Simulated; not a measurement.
## TiO2 (Rutile, P4_2/mnm): mode 17 A1g against volume, fitted and tested on a withheld row

System: TiO2 (Rutile, P4_2/mnm), 4 O and 2 Ti in the cell. From the study “Phonons of TiO2 (Rutile, P4_2/mnm) against volume”.

Method: DFT PBE, scalar-relativistic, plane waves, PAW; PAW set soft_1. Settings shared by all rows: cutoff 420 eV. These are harmonic frequencies at zero temperature: anharmonic shifts, linewidths and thermal expansion are left out. Only the zone centre was solved, so an instability at another wavevector cannot show here.

Without the LO-TO term; each mode is tracked from rest by its pattern, and modes that stay within 0.3 cm⁻¹ of each other stand once; the 10 lowest of 11 levels; imaginary frequencies occur in the series; shape and atoms are relaxed in each cell where symmetry leaves them free.

Results; the value marked ? is withheld:

| volume (Å³/atom) | mode 17 A1g (cm⁻¹) |
| --- | --- |
| 9.5856 | 682.0 |
| 9.7986 | 655.1 |
| 10.012 | 630.0 |
| 10.225 | 606.9 |
| 10.438 | 585.9 |
| 10.544 | 576.2 |
| 10.651 | 567.1 |
| 10.864 | 550.9 |
| 11.077 | 537.3 |
| 11.29 | ? |

What mode 17 A1g should the row at volume = 11.29 Å³/atom hold? Fit a suitable law to the other rows.

**Law.** A mode obeys ln ω = const − γ ln V where its Grüneisen parameter γ is constant; over this range γ drifts, so a cubic in u = ln(V/10.544) is fitted. In symbols, ln ω = c0 + c1 u + c2 u² + c3 u³, with mode 17 A1g in cm⁻¹.

**Fit.** Least squares on 9 rows gives c0 = 6.3565, c1 = -1.6033, c2 = 3.0532 and c3 = 13.9752.

| volume (Å³/atom) | ln ω | computed | fit | computed − fit |
| --- | --- | --- | --- | --- |
| 9.5856 | 6.5250 | 682.0 | 681.92 | 0.08 |
| 9.7986 | 6.4848 | 655.1 | 655.21 | -0.11 |
| 10.012 | 6.4457 | 630.0 | 630.02 | -0.02 |
| 10.225 | 6.4084 | 606.9 | 606.82 | 0.08 |
| 10.438 | 6.3731 | 585.9 | 585.81 | 0.09 |
| 10.544 | 6.3565 | 576.2 | 576.23 | -0.03 |
| 10.651 | 6.3405 | 567.1 | 567.16 | -0.06 |
| 10.864 | 6.3116 | 550.9 | 550.96 | -0.06 |
| 11.077 | 6.2866 | 537.3 | 537.29 | 0.01 |

At u = 0 the slope gives γ = −c1 = 1.6, and γ changes by −2 c2 = -6.11 per unit of ln V.

**Prediction.** At volume = 11.29 Å³/atom, the fit gives ln ω = 6.2656, so the law predicts 526.17 cm⁻¹. The computed value is 526.4 cm⁻¹, 0.23 above the prediction (under 0.1 % of it). The row lies beyond the fitted rows, so this is an extrapolation.

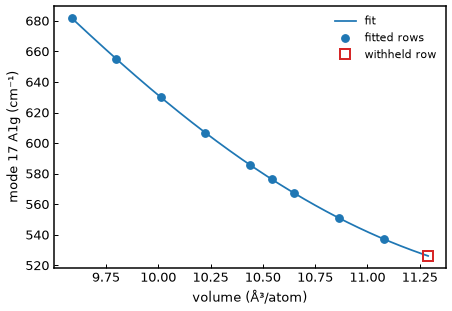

The rows, the fitted law and the withheld row.

Measured cost of this study's runs, whether or not they are used above (PBE, TiO2, 6 atoms, cutoff 420 eV), all on 4 threads of AMD EPYC 9R45 (Zen 5), shared host:

| run | k-mesh | runs | wall time |
| --- | --- | --- | --- |
| cell relaxation | 6×6×10 | 1 | 4.4 s |
| cell relaxation | 8×8×12 | 10 | 2 to 7.7 s each |
| DFPT phonons and Raman tensors | 8×8×12 | 1 | 2.6 min |
| DFPT phonons | 8×8×12 | 9 | 51 to 55 s each |

[Hosts, paths, dates, database ids (printed as entryN), source tags and the programs' standing remarks are cut or masked in the printed files.]
